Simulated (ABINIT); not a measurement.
**Beyond one shot: Te2W (P6_3/mmc)**

Aim: iterate the self-energy on Te2W (P6_3/mmc) and follow the gap from cycle to cycle.

Calculated with ABINIT 10.8.3; PBEsol and many-body steps on it, plane waves.

## Step 1: Starting point

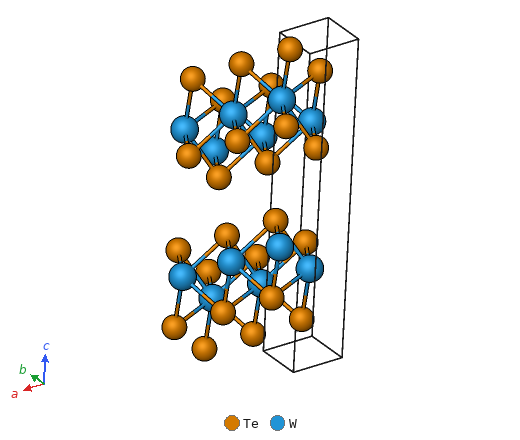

The cell as given, from a free direction (tellurium orange, tungsten blue). 3×2×1 cells are drawn.

The cell and positions are those that the Materials Project relaxed with its own functionals (PBE, PBE+U or r2SCAN), kept fixed. Spin-orbit coupling is left out unless a step names it.

## Step 2: Empty states on the mesh, 3×3×1 mesh, 286 bands

This step: ABINIT 10.8.3; DFT, PBEsol, plane waves, norm-conserving pseudopotentials.

The sums over transitions need many empty states on a uniform mesh; this step solves for them.

Input file run.abi:

```
acell 3*1.0 Angstrom
rprim 
  3.561546647824 -0.000000000006 0.000000000000
  -1.780773323907 3.084389873782 0.000000000000
  0.000000000000 0.000000000000 14.847225700000
ntypat 2
znucl 52 74
natom 6
typat 1 1 1 1 2 2
xred 
  0.333333333333 0.666666666667 0.870815100000
  0.666666666667 0.333333333333 0.129184900000
  0.666666666667 0.333333333333 0.370815100000
  0.333333333333 0.666666666667 0.629184900000
  0.333333333333 0.666666666667 0.250000000000
  0.666666666667 0.333333333333 0.750000000000
pp_dirpath "pseudos"
pseudos "Te.upf, W.upf"
ecut 58
ngkpt 3 3 1
nshiftk 1
shiftk 0 0 0
kptopt 1
chksymbreak 0
iscf -2
irdden 1
istwfk *1
nband 286
nbdbuf 26
tolwfr 1e-09
nstep 60
prtvol 0
indata_prefix "in"
outdata_prefix "out"
tmpdata_prefix "tmp"
```

Run with:

```bash
OMP_NUM_THREADS=2 mpirun -n 3 abinit run.abi > log
```

Numbers of over 12 decimals in the logs are rounded to 6 here.

What it wrote:

```text
.Version 10.8.3 of ABINIT. v10.8.2 released Aug 2026.

 Symmetries : space group P6_3/m m c (#194); Bravais hP (primitive hexag.)
[... echo of the input left out ...]
== DATASET  1 ==================================================================
-   mpi_nproc: 3, omp_nthreads: 2 (-1 if OMP is not activated)

--- !DatasetInfo
iteration_state: {dtset: 1, }
dimensions: {natom: 6, nkpt: 3, mband: 286, nsppol: 1, nspinor: 1, nspden: 1, mpw: 23257, }
cutoff_energies: {ecut:  58.0, pawecutdg:  -1.0, }
[...]
2.41010    2.41668    2.42746    2.42803    2.43933    2.43933    2.47401    2.47402
   2.47735    2.49270    2.49275    2.49494    2.51004    2.51440    2.52769    2.52788
   2.53519    2.53569    2.53601    2.53930    2.54386    2.57097
 prteigrs : prtvol=0 or 1, do not print more k-points.

== END DATASET(S) ==============================================================
================================================================================

 -outvars: echo values of variables after computation  --------
            nband         286
             nkpt           3
          spgroup         194
 [... the other variables as echoed above ...]

 Calculation completed.
```

Wall time 4.6 min (3 MPI ranks of Arm Neoverse V1, shared host); peak memory 0.74 GiB.

Numbers from this step:

```
gap                                                           : 0.9402 eV
k of the valence top                                          : 0.3333, 0.3333, 0
k of the conduction bottom                                    : 0.3333, 0.3333, 0
least direct gap                                              : 0.9402 eV
k points computed                                             : 3
lowest point of the top converged band, above the valence top : 55.3376 eV
```

On this mesh the gap is 0.940 eV.

The density comes from a self-consistent run that is not shown.

## Step 3: Screening, 3×3×1 mesh, 260 bands, screening to 130.6 eV

The RPA dielectric matrix is built and inverted for each q.

This step: RPA screening on PBEsol, plane waves, norm-conserving pseudopotentials.

run.abi: that of step 2 with these lines changed.

```diff
@@ -24,10 +24,11 @@
 chksymbreak 0
-iscf -2
-irdden 1
 istwfk *1
-nband 286
-nbdbuf 26
-tolwfr 1e-09
-nstep 60
-prtvol 0
+occopt 1
+irdwfk 1
+optdriver 3
+nband 260
+ecuteps 4.8
+inclvkb 2
+awtr 1
+symchi 1
 indata_prefix "in"
```

Run with:

```bash
OMP_NUM_THREADS=1 mpirun -n 8 abinit run.abi > log
```

What it wrote:

```text
.Version 10.8.3 of ABINIT. v10.8.2 released Aug 2026.

 Symmetries : space group P6_3/m m c (#194); Bravais hP (primitive hexag.)
[... echo of the input left out ...]
== DATASET  1 ==================================================================
-   mpi_nproc: 8, omp_nthreads: 1 (-1 if OMP is not activated)

--- !DatasetInfo
iteration_state: {dtset: 1, }
dimensions: {natom: 6, nkpt: 3, mband: 260, nsppol: 1, nspinor: 1, nspden: 1, mpw: 23257, }
cutoff_energies: {ecut:  58.0, pawecutdg:  -1.0, }
electrons: {nelect:   1.24000000E+02, charge:   0.00000000E+00, occopt:   1.00000000E+00, tsmear:   1.00000000E-02, }

 SCREENING: Calculation of the susceptibility and dielectric matrices

 Based on a program developped by R.W. Godby, V. Olevano, G. Onida, and L. Reining.
 Incorporated in ABINIT by V. Olevano, G.-M. Rignanese, and M. Torrent.
.Using double precision arithmetic ; gwpc =  8

[... cell and pseudopotentials left out ...]
--------------------------------------------------------------------------------

 ==== K-mesh for the wavefunctions ====
 Number of points in the irreducible wedge :     3
[... list of points left out ...]
 Together with 24 symmetry operations and time-reversal symmetry
 yields     9 points in the full Brillouin Zone.

 ==== Q-mesh for the screening function ====
 Number of points in the irreducible wedge :     3
[... list of points left out ...]
 Together with 24 symmetry operations and time-reversal symmetry
 yields     9 points in the full Brillouin Zone.

 setmesh: FFT mesh size selected  =    30x   30x  128
          total number of points  =       115200

 vcoul_init : cutoff-mode = AUXILIARY_FUNCTION
 q-points for optical limit:   1
     1)      0.000010    0.000020    0.000030

- screening: taking advantage of time-reversal symmetry
- Maximum band index for partially occupied states nbvw = 62
- Remaining bands to be divided among processors   nbcw = 198
- Number of bands treated by each node ~24

 Number of electrons calculated from density =  124.0000; Expected =  124.0000
 average of density, n =  0.112661
 r_s =    1.2844
 omega_plasma =   32.3774 [eV]

 calculating chi0 at frequencies [eV] :
  1    0.000000E+00    0.000000E+00
  2    0.000000E+00    3.237737E+01

--------------------------------------------------------------------------------
  q-point number  1        q = ( 0.000000, 0.000000, 0.000000) [r.l.u.]
--------------------------------------------------------------------------------
[... chi0 elements left out ...]
 For q-point:  0.000010 0.000020 0.000030
  dielectric constant =  27.5955
  dielectric constant without local fields =  32.0486

  Average fulfillment of the sum rule on Im[epsilon] for q-point    1 :     62.87  [%]
[... wings left out ...]
  q-point number  2        q = ( 0.333333, 0.000000, 0.000000) [r.l.u.]
--------------------------------------------------------------------------------
[... chi0 elements left out ...]
  Average fulfillment of the sum rule on Im[epsilon] for q-point    2 :     59.06  [%]

 [... 1 further q-points ...]
```

Run time: 2.9 min. Hardware: 8 MPI ranks; peak memory 7.5 GiB.

This step gave:

```
ε∞ with local fields, on this mesh, along the program's q direction : 27.60
the same without local fields                                       : 32.05
plasma frequency                                                    : 32.38 eV
plane waves in the screening matrix                                 : 561
```

Local fields lower ε∞ by 14 %. On a Γ-centred mesh this coarse the value itself is usually too large, while a short band sum pulls it down.

## Step 4: G0W0

The self-energy is evaluated for the states that the input lists, and the levels follow from it, in one-shot runs by the linearised quasiparticle equation.

This step: G0W0 on PBEsol, plane waves, norm-conserving pseudopotentials.

run.abi: that of step 3 with these lines changed.

```diff
@@ -27,8 +27,17 @@
 irdwfk 1
-optdriver 3
+optdriver 4
 nband 260
+gwcalctyp 0
+ecutsigx 58
+symsigma 1
+nkptgw 2
+kptgw 
+  0.3333333333 0.3333333333 0.0000000000
+  0.0000000000 0.0000000000 0.0000000000
+bdgw 
+  61 64
+  61 64
 ecuteps 4.8
-inclvkb 2
-awtr 1
-symchi 1
+irdscr 1
+ppmodel 1
 indata_prefix "in"
```

What it wrote:

```text
.Version 10.8.3 of ABINIT. v10.8.2 released Aug 2026.

 Symmetries : space group P6_3/m m c (#194); Bravais hP (primitive hexag.)
[... echo of the input left out ...]
== DATASET  1 ==================================================================
-   mpi_nproc: 8, omp_nthreads: 1 (-1 if OMP is not activated)

--- !DatasetInfo
iteration_state: {dtset: 1, }
dimensions: {natom: 6, nkpt: 3, mband: 260, nsppol: 1, nspinor: 1, nspden: 1, mpw: 23257, }
cutoff_energies: {ecut:  58.0, pawecutdg:  -1.0, }
electrons: {nelect:   1.24000000E+02, charge:   0.00000000E+00, occopt:   1.00000000E+00, tsmear:   1.00000000E-02, }

 SIGMA: Calculation of the GW corrections

 Based on a program developped by R.W. Godby, V. Olevano, G. Onida, and L. Reining.
 Incorporated in ABINIT by V. Olevano, G.-M. Rignanese, and M. Torrent.
.Using double precision arithmetic ; gwpc =  8

[... cell and pseudopotentials left out ...]
--------------------------------------------------------------------------------

 ==== K-mesh for the wavefunctions ====
 Number of points in the irreducible wedge :     3
[... list of points left out ...]
 Together with 24 symmetry operations and time-reversal symmetry
 yields     9 points in the full Brillouin Zone.

 ==== Q-mesh for screening function ====
 Number of points in the irreducible wedge :     3
[... list of points left out ...]
 Together with 24 symmetry operations and time-reversal symmetry
 yields     9 points in the full Brillouin Zone.

 vcoul_init : cutoff-mode = AUXILIARY_FUNCTION
 q-points for optical limit:   1
     1)      0.000010    0.000020    0.000030
 setmesh: FFT mesh size selected  =    40x   40x  200
          total number of points  =       320000

 Number of electrons calculated from density =  124.0000; Expected =  124.0000
 average of density, n =  0.112661
 r_s =    1.2844
 omega_plasma =   32.3774 [eV]

 === KS Band Gaps ===
  >>>> For spin  1
   Minimum direct gap =   0.9403 [eV], located at k-point      :   0.3333  0.3333  0.0000
   Fundamental gap    =   0.9403 [eV], Top of valence bands at :   0.3333  0.3333  0.0000
                                       Bottom of conduction at :   0.3333  0.3333  0.0000
 SIGMA fundamental parameters:
 PLASMON POLE MODEL  1
 number of plane-waves for SigmaX                23257
 number of plane-waves for SigmaC and W            561
 number of plane-waves for wavefunctions         23257
 number of bands                                   260
 number of independent spin polarizations            1
 number of spinorial components                      1
 number of k-points in IBZ                           3
 number of q-points in IBZ                           3
 number of symmetry operations                      24
 number of k-points in BZ                            9
 number of q-points in BZ                            9
 number of frequencies for dSigma/dE                 9
 frequency step for dSigma/dE [eV]                0.25
 number of omega for Sigma on real axis              0
 max omega for Sigma on real axis  [eV]           0.00
 zcut for avoiding poles [eV]                     0.10

 EPSILON^-1 parameters (SCR file):
 dimension of the eps^-1 matrix on file            561
 dimension of the eps^-1 matrix used               561
 number of plane-waves for wavefunctions         23257
 number of bands                                   260
 number of q-points in IBZ                           3
 number of frequencies                               2
 number of real frequencies                          1
 number of imag frequencies                          1

 matrix elements of self-energy operator (all in [eV])

 Perturbative Calculation

--- !SelfEnergy_ee
iteration_state: {dtset: 1, }
kpoint     : [   0.333,    0.333,    0.000, ]
spin       : 1
KS_gap     :    0.940
QP_gap     :    1.425
Delta_QP_KS:    0.484
data: !SigmaeeData |
     Band     E0 <VxcDFT>   SigX SigC(E0)      Z dSigC/dE  Sig(E)    E-E0       E
       61   8.949 -14.529 -15.380   1.020   0.780  -0.281 -14.397   0.132   9.082
       62   9.105 -15.066 -15.835   1.004   0.779  -0.283 -14.883   0.183   9.288
       63  10.045 -15.600 -10.654  -4.085   0.776  -0.289 -14.932   0.668  10.713
       64  10.045 -15.600 -10.654  -4.085   0.776  -0.289 -14.932   0.668  10.713

--- !SelfEnergy_ee
iteration_state: {dtset: 1, }
kpoint     : [   0.000,    0.000,    0.000, ]
spin       : 1
KS_gap     :    3.037
QP_gap     :    3.356
Delta_QP_KS:    0.319
data: !SigmaeeData |
     Band     E0 <VxcDFT>   SigX SigC(E0)      Z dSigC/dE  Sig(E)    E-E0       E
       61   8.256 -13.941 -14.741   0.889   0.783  -0.277 -13.871   0.070   8.326
       62   9.026 -15.250 -15.613   0.626   0.782  -0.279 -15.044   0.206   9.232
       63  12.063 -14.799 -10.361  -3.777   0.795  -0.258 -14.274   0.525  12.588
       64  12.063 -14.799 -10.361  -3.777   0.795  -0.258 -14.274   0.525  12.588

== END DATASET(S) ==============================================================
================================================================================

 -outvars: echo values of variables after computation  --------
           etotal      0.0000000000E+00
            nband         260
             nkpt           3
          spgroup         194
 [... the other variables as echoed above ...]

 Calculation completed.
```

Run time: 24 s. Hardware: 8 MPI ranks; peak memory 3.7 GiB; 3.2 min of CPU time.

This step gave:

```
G0W0 gap on the points computed              : 1.425 eV
starting gap on the mesh                     : 0.9402 eV
k of the valence top                         : 0.3333, 0.3333, 0
k of the conduction bottom                   : 0.3333, 0.3333, 0
Z at the valence top                         : 0.779
Z at the conduction bottom                   : 0.776
least direct G0W0 gap on the computed points : 1.425 eV
```

The gap on the mesh goes from 0.94 eV to 1.42 eV, a correction of +0.48 eV.

## Step 5: evGW0, cycle 1

This step: evGW0 on PBEsol, plane waves, norm-conserving pseudopotentials.

run.abi: that of step 4 with these lines changed.

```diff
@@ -29,12 +29,14 @@
 nband 260
-gwcalctyp 0
+gwcalctyp 10
 ecutsigx 58
 symsigma 1
-nkptgw 2
+nkptgw 3
 kptgw 
+  0.0000000000 0.0000000000 0.0000000000
+  0.3333333333 0.0000000000 0.0000000000
   0.3333333333 0.3333333333 0.0000000000
-  0.0000000000 0.0000000000 0.0000000000
 bdgw 
-  61 64
-  61 64
+  49 68
+  49 68
+  49 68
 ecuteps 4.8
```

What it wrote:

```text
.Version 10.8.3 of ABINIT. v10.8.2 released Aug 2026.

 Symmetries : space group P6_3/m m c (#194); Bravais hP (primitive hexag.)
[... echo of the input left out ...]
== DATASET  1 ==================================================================
-   mpi_nproc: 8, omp_nthreads: 1 (-1 if OMP is not activated)

--- !DatasetInfo
iteration_state: {dtset: 1, }
dimensions: {natom: 6, nkpt: 3, mband: 260, nsppol: 1, nspinor: 1, nspden: 1, mpw: 23257, }
cutoff_energies: {ecut:  58.0, pawecutdg:  -1.0, }
electrons: {nelect:   1.24000000E+02, charge:   0.00000000E+00, occopt:   1.00000000E+00, tsmear:   1.00000000E-02, }

 SIGMA: Calculation of the GW corrections

 Based on a program developped by R.W. Godby, V. Olevano, G. Onida, and L. Reining.
 Incorporated in ABINIT by V. Olevano, G.-M. Rignanese, and M. Torrent.
.Using double precision arithmetic ; gwpc =  8

[... cell and pseudopotentials left out ...]
--------------------------------------------------------------------------------

 ==== K-mesh for the wavefunctions ====
 Number of points in the irreducible wedge :     3
[... list of points left out ...]
 Together with 24 symmetry operations and time-reversal symmetry
 yields     9 points in the full Brillouin Zone.

 ==== Q-mesh for screening function ====
 Number of points in the irreducible wedge :     3
[... list of points left out ...]
 Together with 24 symmetry operations and time-reversal symmetry
 yields     9 points in the full Brillouin Zone.

 vcoul_init : cutoff-mode = AUXILIARY_FUNCTION
 q-points for optical limit:   1
     1)      0.000010    0.000020    0.000030
 setmesh: FFT mesh size selected  =    40x   40x  200
          total number of points  =       320000

 Number of electrons calculated from density =  124.0000; Expected =  124.0000
[...]
--- !SelfEnergy_ee
iteration_state: {dtset: 1, }
kpoint     : [   0.333,    0.000,    0.000, ]
spin       : 1
KS_gap     :    2.310
QP_gap     :    2.865
Delta_QP_KS:    0.555
data: !SigmaeeData |
     Band     E_DFT   <VxcDFT>   E(N-1)  <Hhartree>   SigX  SigC[E(N-1)]    Z     dSigC/dE  Sig[E(N)]  DeltaE  E(N)_pert E(N)_diago
[...]
--- !SelfEnergy_ee
iteration_state: {dtset: 1, }
kpoint     : [   0.333,    0.333,    0.000, ]
spin       : 1
KS_gap     :    0.940
QP_gap     :    1.425
Delta_QP_KS:    0.484
data: !SigmaeeData |
     Band     E_DFT   <VxcDFT>   E(N-1)  <Hhartree>   SigX  SigC[E(N-1)]    Z     dSigC/dE  Sig[E(N)]  DeltaE  E(N)_pert E(N)_diago
[...]
67    11.759   -15.397    11.759    27.156   -10.533    -4.080     0.781    -0.281   -14.785     0.612    12.371    12.543
       68    11.759   -15.397    11.759    27.156   -10.533    -4.080     0.781    -0.281   -14.785     0.612    12.371    12.543

 New Fermi energy :        3.720209E-01 Ha ,    1.012321E+01 eV

 === QP Band Gaps ===
  >>>> For spin  1
   Minimum direct gap =   1.5660 [eV], located at k-point      :   0.3333  0.3333  0.0000
   Fundamental gap    =   1.5660 [eV], Top of valence bands at :   0.3333  0.3333  0.0000
                                       Bottom of conduction at :   0.3333  0.3333  0.0000

 writing QP data on file : out_QPS

 Convergence of QP corrections
 >>>>> For spin  1 <<<<<
.  kptgw no:  1; Maximum DeltaE = (   0.000   0.000) for band index: 17
.  kptgw no:  2; Maximum DeltaE = (   0.000   0.000) for band index: 18
.  kptgw no:  3; Maximum DeltaE = (   0.083   0.000) for band index: 15

== END DATASET(S) ==============================================================
================================================================================

 -outvars: echo values of variables after computation  --------
           etotal      0.0000000000E+00
            nband         260
             nkpt           3
          spgroup         194
 [... the other variables as echoed above ...]

 Calculation completed.
```

The job ended after 2.5 min (8 MPI ranks; peak memory 6.7 GiB).

Numbers from this step:

| Item | Value |
| --- | --- |
| quasiparticle gap on the points computed | 1.566 eV |
| gap of the density functional on the mesh | 0.9402 eV |
| k of the valence top | 0.3333, 0.3333, 0 |
| k of the conduction bottom | 0.3333, 0.3333, 0 |
| Z at the valence top | 0.779 |
| Z at the conduction bottom | 0.776 |
| least direct quasiparticle gap on the computed points | 1.566 eV |

Against G0W0 in ABINIT (3×3×1 mesh, 260 bands, screening to 130.6 eV, Godby-Needs plasmon pole), the gap moves by +0.141 eV. This first cycle still uses the starting levels; it takes the full correction, at all points of the mesh, and its linearised value is 1.425 eV.

## Step 6: evGW0, cycle 2

The corrected levels of the last cycle go back in.

run.abi: that of step 5 with these lines changed.

```diff
@@ -44,2 +44,3 @@
 ppmodel 1
+irdqps 1
 indata_prefix "in"
```

What it wrote:

```text
.Version 10.8.3 of ABINIT. v10.8.2 released Aug 2026.

 Symmetries : space group P6_3/m m c (#194); Bravais hP (primitive hexag.)
[... echo of the input left out ...]
== DATASET  1 ==================================================================
-   mpi_nproc: 8, omp_nthreads: 1 (-1 if OMP is not activated)

--- !DatasetInfo
iteration_state: {dtset: 1, }
dimensions: {natom: 6, nkpt: 3, mband: 260, nsppol: 1, nspinor: 1, nspden: 1, mpw: 23257, }
cutoff_energies: {ecut:  58.0, pawecutdg:  -1.0, }
[...]
Convergence of QP corrections
 >>>>> For spin  1 <<<<<
.  kptgw no:  1; Maximum DeltaE = ( -14.999  -0.000) for band index:  1
.  kptgw no:  2; Maximum DeltaE = ( -14.357  -0.000) for band index: 20
.  kptgw no:  3; Maximum DeltaE = ( -14.839   0.000) for band index:  1

== END DATASET(S) ==============================================================
================================================================================

 -outvars: echo values of variables after computation  --------
           etotal      0.0000000000E+00
            nband         260
             nkpt           3
          spgroup         194
 [... the other variables as echoed above ...]

 Calculation completed.
```

Wall time 2.5 min (8 MPI ranks); peak memory 6.7 GiB.

This step gave:

| Property | Result |
| --- | --- |
| quasiparticle gap on the points computed | 1.466 eV |
| gap of the density functional on the mesh | 0.9402 eV |
| k of the valence top | 0.3333, 0.3333, 0 |
| k of the conduction bottom | 0.3333, 0.3333, 0 |
| least direct quasiparticle gap on the computed points | 1.466 eV |

Against the cycle before, the gap moves by −0.100 eV.

(Continued in part 2 of 3.)

[Paths, hosts, dates, memory and timing lines, banners, echoed tables and standing remarks are left out of the program output.]

[Logs are printed without paths, hosts, clocks, repeated set-up lines and the standing remarks that a program may print on its own settings, such as how far it seeks lower states.]

[Runs of the session that timed out or met a known fault of the program may be left out.]

[Hosts, paths, dates, database ids (printed as entryN), source tags and the programs' standing remarks are cut or masked in the printed files.]

[G0W0 gaps are taken among the corrected bands and points alone; a level outside them can change the order at an edge.]

[Where the unnamed code stands beside ABINIT at settings called matched, ABINIT's density can come from a denser mesh and the files from another edition; pairs whose starting gaps differed by over 0.03 eV were left out, so agreement reads better than it is.]
